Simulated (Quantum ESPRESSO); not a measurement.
# Moments of LaVO3 from a parallel start

Aim: the moments that LaVO3 holds when they start parallel.

Main program and level: Quantum ESPRESSO 7.5; PBE; plane waves with GBRV 1.5 PBE potentials, no spin-orbit coupling.

## Step 1: Set-up

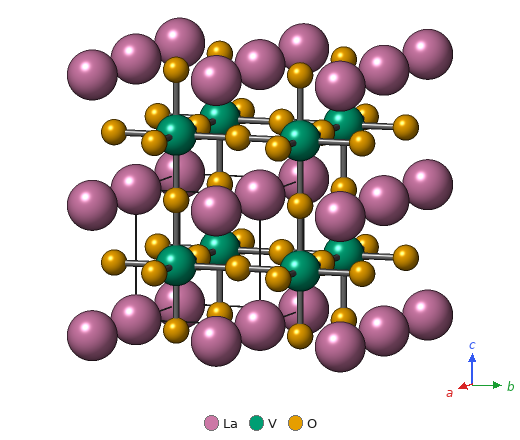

The cell as given, slightly off an axis (lanthanum pink, vanadium teal, oxygen orange). 2×2×2 cells are drawn. Some periodic images of atoms are drawn too.

The cell comes from the Crystallography Open Database.

## Step 2: Start 1: ferro +

The signs are those of the starting moments on the seeded atoms, the atoms that are given a moment.

Input file pw.in:

```
&CONTROL
  calculation = 'scf'
  prefix = 'pwscf'
  outdir = './tmp'
  pseudo_dir = './pseudo'
  disk_io = 'nowf'
/
&SYSTEM
  ibrav = 0
  celldm(1) = 8
  nat = 5
  ntyp = 3
  ecutwfc = 40
  ecutrho = 280
  nbnd = 31
  occupations = 'smearing'
  smearing = 'fd'
  degauss = 0.00367493
  nspin = 2
  starting_magnetization(1) = 0
  starting_magnetization(2) = 0.1538
  starting_magnetization(3) = 0
/
&ELECTRONS
  conv_thr = 1d-08
  electron_maxstep = 150
  mixing_beta = 0.3
/
ATOMIC_SPECIES
La    138.9055 la_pbe_v1.uspp.F.UPF
V      50.9415 v_pbe_v1.4.uspp.F.UPF
O      15.9990 o_pbe_v1.2.uspp.F.UPF
CELL_PARAMETERS alat
   0.9236036434108    0.0000000000000    0.0000000000000
   0.0000000000000    0.9236036434108    0.0000000000000
   0.0000000000000    0.0000000000000    0.9236036434108
ATOMIC_POSITIONS crystal
La      0.0000000000    0.0000000000    0.0000000000
V       0.5000000000    0.5000000000    0.5000000000
O       0.5000000000    0.5000000000    0.0000000000
O       0.0000000000    0.5000000000    0.5000000000
O       0.5000000000    0.0000000000    0.5000000000
K_POINTS automatic
6 6 6 0 0 0
```

The run is started by

```bash
OMP_NUM_THREADS=1 mpirun -n 2 pw.x -nk 2 -in pw.in > pw.out
```

What it wrote:

```text
Program PWSCF v.7.5 starts

     Message from routine setup:
     using ibrav=0 with symmetry is DISCOURAGED, use correct ibrav instead

     K-points division:     npool     =       2
     Subspace diagonalization in iterative solution of the eigenvalue problem:

     G-vector sticks info
     --------------------
     sticks:   dense  smooth     PW     G-vecs:    dense   smooth      PW
     Sum        1209     697    221                31919    13805    2373

     Using Slab Decomposition

     bravais-lattice index     =            0
     lattice parameter (alat)  =       8.0000  a.u.
     unit-cell volume          =     403.3916 (a.u.)^3
     number of atoms/cell      =            5
     number of atomic types    =            3
     number of electrons       =        42.00
     number of Kohn-Sham states=           31
     kinetic-energy cutoff     =      40.0000  Ry
     charge density cutoff     =     280.0000  Ry
     scf convergence threshold =      1.0E-08
     mixing beta               =       0.3000
     number of iterations used =            8  plain     mixing
     Exchange-correlation= SLA  PW   PBE  PBE
                           (   1   4   3   4   0   0   0)

     celldm(1)=   8.000000  celldm(2)=   0.000000  celldm(3)=   0.000000
     celldm(4)=   0.000000  celldm(5)=   0.000000  celldm(6)=   0.000000

     crystal axes: (cart. coord. in units of alat)
               a(1) = (   0.923604   0.000000   0.000000 )
               a(2) = (   0.000000   0.923604   0.000000 )
               a(3) = (   0.000000   0.000000   0.923604 )

     reciprocal axes: (cart. coord. in units 2 pi/alat)
               b(1) = (  1.082716  0.000000  0.000000 )
               b(2) = (  0.000000  1.082716  0.000000 )
               b(3) = (  0.000000  0.000000  1.082716 )

     PseudoPot. # 1 for La read from file:
     la_pbe_v1.uspp.F.UPF
     Pseudo is Ultrasoft + core correction, Zval = 11.0
     Generated by new atomic code, or converted to UPF format
     Using radial grid of  995 points,  8 beta functions with:
                l(1) =   0
                l(2) =   0
                l(3) =   1
                l(4) =   1
                l(5) =   2
                l(6) =   2
                l(7) =   3
                l(8) =   3
     Q(r) pseudized with  8 coefficients,  rinner =    1.700   1.700   1.700
                                                       1.700   1.700   1.700
                                                       1.700

     PseudoPot. # 2 for V  read from file:
     v_pbe_v1.4.uspp.F.UPF
     Pseudo is Ultrasoft + core correction, Zval = 13.0
     Generated by new atomic code, or converted to UPF format
     Using radial grid of  853 points,  6 beta functions with:
                l(1) =   0
                l(2) =   0
                l(3) =   1
                l(4) =   1
                l(5) =   2
                l(6) =   2
     Q(r) pseudized with  8 coefficients,  rinner =    1.100   1.100   1.100
                                                       1.100   1.100

     PseudoPot. # 3 for O  read from file:
     o_pbe_v1.2.uspp.F.UPF
     Pseudo is Ultrasoft + core correction, Zval =  6.0
     Generated by new atomic code, or converted to UPF format
     Using radial grid of  737 points,  5 beta functions with:
                l(1) =   0
                l(2) =   0
                l(3) =   1
                l(4) =   1
                l(5) =   2
     Q(r) pseudized with  8 coefficients,  rinner =    0.900   0.900   0.900
                                                       0.900   0.900

     atomic species   valence    mass     pseudopotential
     La               11.00   138.90550     La( 1.00)
     V                13.00    50.94150     V ( 1.00)
     O                 6.00    15.99900     O ( 1.00)

     Starting magnetic structure
     atomic species   magnetization
     La              0.000
     V               0.154
     O               0.000

     48 Sym. Ops., with inversion, found

   Cartesian axes

     site n.     atom                  positions (alat units)
         1        La     tau(   1) = (   0.0000000   0.0000000   0.0000000  )
         2        V      tau(   2) = (   0.4618018   0.4618018   0.4618018  )
         3        O      tau(   3) = (   0.4618018   0.4618018   0.0000000  )
         4        O      tau(   4) = (   0.0000000   0.4618018   0.4618018  )
         5        O      tau(   5) = (   0.4618018   0.0000000   0.4618018  )

     number of k points=    20  Fermi-Dirac smearing, width (Ry)=  0.0037
                       cart. coord. in units 2pi/alat
        k(    1) = (   0.0000000   0.0000000   0.0000000), wk =   0.0046296
        k(    2) = (   0.0000000   0.0000000   0.1804526), wk =   0.0277778
        k(    3) = (   0.0000000   0.0000000   0.3609052), wk =   0.0277778
        k(    4) = (   0.0000000   0.0000000  -0.5413578), wk =   0.0138889
        k(    5) = (   0.0000000   0.1804526   0.1804526), wk =   0.0555556
        [... 15 further k-points ...]

     Dense  grid:    31919 G-vectors     FFT dimensions: (  40,  40,  40)

     Smooth grid:    13805 G-vectors     FFT dimensions: (  30,  30,  30)

     Check: negative core charge=   -0.000003
     Generating pointlists ...
     new r_m :   0.2694 (alat units)  2.1552 (a.u.) for type    1
     new r_m :   0.1905 (alat units)  1.5239 (a.u.) for type    2
     new r_m :   0.1905 (alat units)  1.5239 (a.u.) for type    3

     Initial potential from superposition of free atoms

     starting charge      41.9667, renormalised to      42.0000

     negative rho (up, down):  3.514E-02 3.504E-02
     Starting wfcs are   42 randomized atomic wfcs

     Self-consistent Calculation

     iteration #  1     ecut=    40.00 Ry     beta= 0.30
     Davidson diagonalization with overlap
     ethr =  1.00E-02,  avg # of iterations =  2.0

     negative rho (up, down):  3.346E-02 3.504E-02

     total energy              =    -344.87360343 Ry
     estimated scf accuracy    <       1.37904359 Ry

     total magnetization       =     1.80 Bohr mag/cell
     absolute magnetization    =     1.84 Bohr mag/cell

     iteration #  2     ecut=    40.00 Ry     beta= 0.30
     Davidson diagonalization with overlap
     ethr =  3.28E-03,  avg # of iterations =  2.5

     negative rho (up, down):  3.051E-02 3.340E-02

     total energy              =    -345.13528176 Ry
     estimated scf accuracy    <       0.06461162 Ry

     total magnetization       =     1.80 Bohr mag/cell
     absolute magnetization    =     1.88 Bohr mag/cell

     iteration #  3     ecut=    40.00 Ry     beta= 0.30
     Davidson diagonalization with overlap
     ethr =  1.54E-04,  avg # of iterations =  4.8

     negative rho (up, down):  2.558E-02 3.171E-02

     total energy              =    -345.14940205 Ry
     estimated scf accuracy    <       0.02775146 Ry

     total magnetization       =     1.76 Bohr mag/cell
     absolute magnetization    =     1.83 Bohr mag/cell

     [... further iterations left out ...]

     iteration # 11     ecut=    40.00 Ry     beta= 0.30
     Davidson diagonalization with overlap
     ethr =  3.67E-09,  avg # of iterations =  3.0

     negative rho (up, down):  1.921E-02 2.887E-02

     total energy              =    -345.15514802 Ry
     estimated scf accuracy    <       0.00000033 Ry

     total magnetization       =     1.84 Bohr mag/cell
     absolute magnetization    =     1.89 Bohr mag/cell

     iteration # 12     ecut=    40.00 Ry     beta= 0.30
     Davidson diagonalization with overlap
     ethr =  7.97E-10,  avg # of iterations =  4.3

     negative rho (up, down):  1.921E-02 2.887E-02

     total energy              =    -345.15514823 Ry
     estimated scf accuracy    <       0.00000043 Ry

     total magnetization       =     1.84 Bohr mag/cell
     absolute magnetization    =     1.89 Bohr mag/cell

     iteration # 13     ecut=    40.00 Ry     beta= 0.30
     Davidson diagonalization with overlap
     ethr =  7.97E-10,  avg # of iterations =  1.4

     negative rho (up, down):  1.922E-02 2.888E-02

     total energy              =    -345.15514817 Ry
     estimated scf accuracy    <       0.00000019 Ry

     total magnetization       =     1.84 Bohr mag/cell
     absolute magnetization    =     1.89 Bohr mag/cell

     iteration # 14     ecut=    40.00 Ry     beta= 0.30
     Davidson diagonalization with overlap
     ethr =  4.52E-10,  avg # of iterations =  3.0

     negative rho (up, down):  1.922E-02 2.888E-02

     Magnetic moment per site  (integrated on atomic sphere of radius R)
     atom   1 (R=0.269)  charge=  7.4063  magn=  0.0722
     atom   2 (R=0.190)  charge=  9.7421  magn=  1.2489
     atom   3 (R=0.190)  charge=  5.4104  magn=  0.0121
     atom   4 (R=0.190)  charge=  5.4104  magn=  0.0121
     atom   5 (R=0.190)  charge=  5.4104  magn=  0.0121

     End of self-consistent calculation

     [... lines left out ...]
     the Fermi energy is    15.2386 ev

!    total energy              =    -345.15514822 Ry
     estimated scf accuracy    <          7.9E-09 Ry
     smearing contrib. (-TS)   =      -0.00158240 Ry
     internal energy E=F+TS    =    -345.15356582 Ry

     The total energy is F=E-TS. E is the sum of the following terms:
     one-electron contribution =     -86.58330355 Ry
     hartree contribution      =      70.78206738 Ry
     xc contribution           =     -91.15524250 Ry
     ewald contribution        =    -238.19708714 Ry

     total magnetization       =     1.84 Bohr mag/cell
     absolute magnetization    =     1.89 Bohr mag/cell

     convergence has been achieved in  14 iterations

=------------------------------------------------------------------------------=
   JOB DONE.
=------------------------------------------------------------------------------=
```

Elapsed: 29 s, on 2 MPI ranks of Arm Neoverse V2, shared host; peak memory 0.24 GiB; 59 s of CPU time.

Spin moment in the atom's sphere by atom:

```
atom  spin moment in the atom's sphere (μB)
 La1                                   0.07
  V2                                   1.25
  O3                                   0.01
  O4                                   0.01
  O5                                   0.01
```

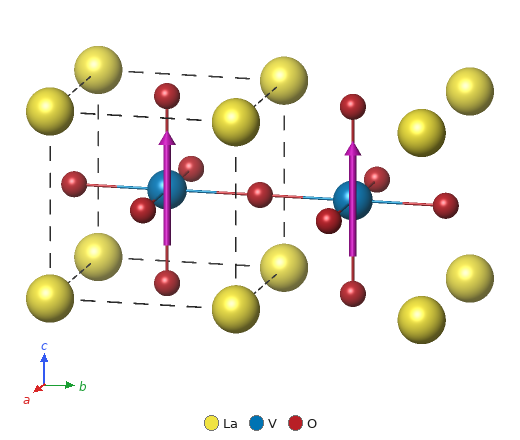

Spin moment in the atom's sphere as arrows, the longest 1.25 μB. Up and down stand for the sign. Arrows give size and sign along the axis of quantisation, drawn up and down the page. 1×2×1 cells are drawn. Some periodic images of atoms are drawn too.

This step gave:

| Item | Value |
| --- | --- |
| smearing term TS | 0.02153 eV |
| magnetization | 1.844 μB |
| absolute magnetization | 1.892 μB |
| final state | ferromagnetic |

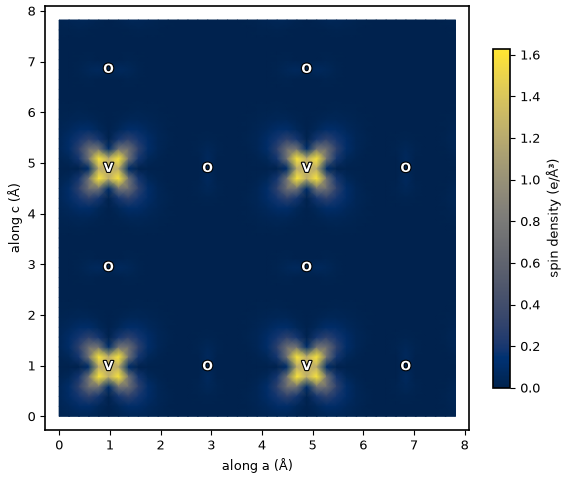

Spin density in the ac plane at fractional y = 0.500, with atoms of V and O within 0.2 Å of it. The map starts off the cell's origin, so that atoms lie inside it.

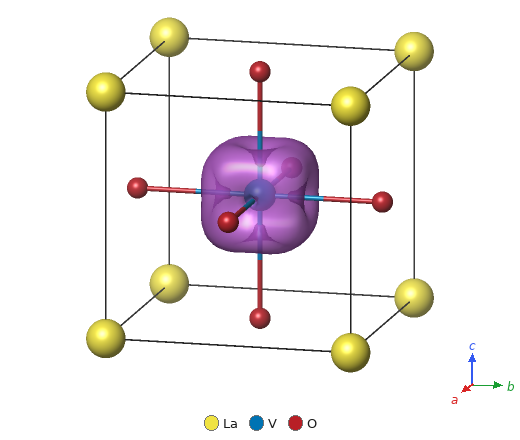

Surface of spin density = 0.091 e/Å³, which holds about 70 % of the integral of its size.

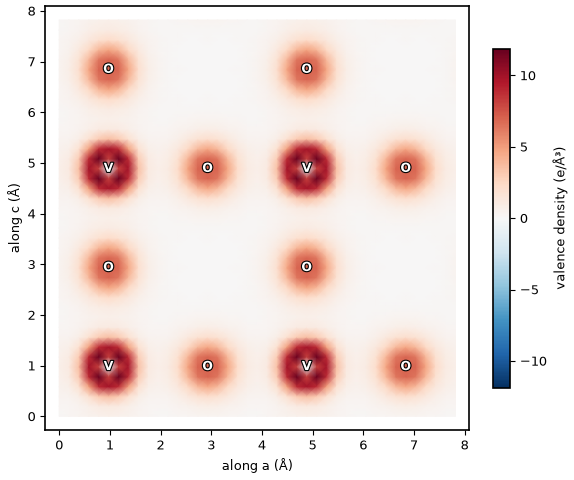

Valence density in the ac plane at fractional y = 0.500, with atoms of V and O within 0.2 Å of it. It is the smooth field of the valence electrons, not physical close to the nuclei. The map starts off the cell's origin, so that atoms lie inside it.

## Step 3: Run 2 (no spin polarisation)

pw.in: that of step 2 with these lines changed.

```diff
@@ -14,3 +14,3 @@
   ecutrho = 280
-  nbnd = 31
+  nbnd = 30
   occupations = 'smearing'
@@ -18,6 +18,2 @@
   degauss = 0.00367493
-  nspin = 2
-  starting_magnetization(1) = 0
-  starting_magnetization(2) = 0.1538
-  starting_magnetization(3) = 0
 /
```

What it wrote:

```text
[banner, memory and clock lines left out]
Program PWSCF v.7.5 starts

     Message from routine setup:
     using ibrav=0 with symmetry is DISCOURAGED, use correct ibrav instead

     bravais-lattice index     =            0
     lattice parameter (alat)  =       8.0000  a.u.
     unit-cell volume          =     403.3916 (a.u.)^3
     number of atoms/cell      =            5
     number of atomic types    =            3
     number of electrons       =        42.00
     number of Kohn-Sham states=           30
     kinetic-energy cutoff     =      40.0000  Ry
     charge density cutoff     =     280.0000  Ry
     scf convergence threshold =      1.0E-08
     mixing beta               =       0.3000
     number of iterations used =            8  plain     mixing
     Exchange-correlation= SLA  PW   PBE  PBE
                           (   1   4   3   4   0   0   0)

     celldm(1)=   8.000000  celldm(2)=   0.000000  celldm(3)=   0.000000
     celldm(4)=   0.000000  celldm(5)=   0.000000  celldm(6)=   0.000000

     crystal axes: (cart. coord. in units of alat)
               a(1) = (   0.923604   0.000000   0.000000 )
               a(2) = (   0.000000   0.923604   0.000000 )
               a(3) = (   0.000000   0.000000   0.923604 )

     reciprocal axes: (cart. coord. in units 2 pi/alat)
               b(1) = (  1.082716  0.000000  0.000000 )
               b(2) = (  0.000000  1.082716  0.000000 )
               b(3) = (  0.000000  0.000000  1.082716 )

     PseudoPot. # 1 for La read from file:
     la_pbe_v1.uspp.F.UPF
     Pseudo is Ultrasoft + core correction, Zval = 11.0

     PseudoPot. # 2 for V  read from file:
     v_pbe_v1.4.uspp.F.UPF
     Pseudo is Ultrasoft + core correction, Zval = 13.0

     PseudoPot. # 3 for O  read from file:
     o_pbe_v1.2.uspp.F.UPF
     Pseudo is Ultrasoft + core correction, Zval =  6.0

     atomic species   valence    mass     pseudopotential
     La               11.00   138.90550     La( 1.00)
     V                13.00    50.94150     V ( 1.00)
     O                 6.00    15.99900     O ( 1.00)

     48 Sym. Ops., with inversion, found

   Cartesian axes

     site n.     atom                  positions (alat units)
         1        La     tau(   1) = (   0.0000000   0.0000000   0.0000000  )
         2        V      tau(   2) = (   0.4618018   0.4618018   0.4618018  )
         3        O      tau(   3) = (   0.4618018   0.4618018   0.0000000  )
         4        O      tau(   4) = (   0.0000000   0.4618018   0.4618018  )
         5        O      tau(   5) = (   0.4618018   0.0000000   0.4618018  )

     number of k points=    20  Fermi-Dirac smearing, width (Ry)=  0.0037
                       cart. coord. in units 2pi/alat
        k(    1) = (   0.0000000   0.0000000   0.0000000), wk =   0.0092593
        k(    2) = (   0.0000000   0.0000000   0.1804526), wk =   0.0555556
        k(    3) = (   0.0000000   0.0000000   0.3609052), wk =   0.0555556
        k(    4) = (   0.0000000   0.0000000  -0.5413578), wk =   0.0277778
        k(    5) = (   0.0000000   0.1804526   0.1804526), wk =   0.1111111
        [... 15 further k-points ...]

     Dense  grid:    31919 G-vectors     FFT dimensions: (  40,  40,  40)

     Smooth grid:    13805 G-vectors     FFT dimensions: (  30,  30,  30)

     Check: negative core charge=   -0.000003

     Initial potential from superposition of free atoms

     starting charge      41.9667, renormalised to      42.0000

     negative rho (up, down):  7.018E-02 0.000E+00
     Starting wfcs are   42 randomized atomic wfcs

     Self-consistent Calculation

     iteration #  1     ecut=    40.00 Ry     beta= 0.30
     Davidson diagonalization with overlap
     ethr =  1.00E-02,  avg # of iterations =  1.9

     negative rho (up, down):  6.725E-02 0.000E+00

     total energy              =    -344.86804170 Ry
     estimated scf accuracy    <       1.37262115 Ry

     iteration #  2     ecut=    40.00 Ry     beta= 0.30
     Davidson diagonalization with overlap
     ethr =  3.27E-03,  avg # of iterations =  2.5

     negative rho (up, down):  6.332E-02 0.000E+00

     total energy              =    -345.13137652 Ry
     estimated scf accuracy    <       0.07769399 Ry

     [... further iterations left out ...]

     iteration # 13     ecut=    40.00 Ry     beta= 0.30
     Davidson diagonalization with overlap
     ethr =  2.05E-10,  avg # of iterations =  3.1

     negative rho (up, down):  4.535E-02 0.000E+00

     total energy              =    -345.15058629 Ry
     estimated scf accuracy    <       0.00000005 Ry

     iteration # 14     ecut=    40.00 Ry     beta= 0.30
     Davidson diagonalization with overlap
     ethr =  1.08E-10,  avg # of iterations =  3.0

     negative rho (up, down):  4.535E-02 0.000E+00

     End of self-consistent calculation

     [... lines left out ...]
     the Fermi energy is    15.4183 ev

!    total energy              =    -345.15058631 Ry
     estimated scf accuracy    <          1.7E-09 Ry
     smearing contrib. (-TS)   =      -0.00311015 Ry
     internal energy E=F+TS    =    -345.14747616 Ry

     The total energy is F=E-TS. E is the sum of the following terms:
     one-electron contribution =     -86.40482789 Ry
     hartree contribution      =      70.50886472 Ry
     xc contribution           =     -91.05442584 Ry
     ewald contribution        =    -238.19708714 Ry

     convergence has been achieved in  14 iterations
```

Run time: 18 s. Hardware: 2 MPI ranks; peak memory 0.47 GiB; 35 s of CPU time.

This step gave:

| Property | Result |
| --- | --- |
| smearing term TS | 0.04232 eV |
| final state | non-magnetic (no spin polarisation) |

## Step 4: The states side by side

An order is kept where moments of 0.15 μB or more survive with the typed signs; meshes match where a doubled cell samples the same k points as the first cell.

Orders:

```
               start    final state  typed order kept  energy over the lowest (meV a seeded atom)  largest site moment (μB)  net moment (μB a cell of the first run)  mesh matched  CPU time (s)
             ferro +  ferromagnetic               yes                                           0                     1.249                                    1.844           yes         58.73
no spin polarisation   non-magnetic                 -                                       62.07                         0                                        0           yes         35.28
```

(Continued in part 2 of 2.)

[Logs and program files are shortened in this print: banners, set-up blocks, solver, clock and traceback lines can be left out without a mark of their own.]

[Logs are printed without paths, hosts, clocks, repeated set-up lines and the standing remarks that a program may print on its own settings, such as how far it seeks lower states.]

[Hosts, paths, dates, database ids (printed as entryN), source tags and the programs' standing remarks are cut or masked in the printed files.]

[Where a cell is said to come from a database of computed structures, the database is the Materials Project.]
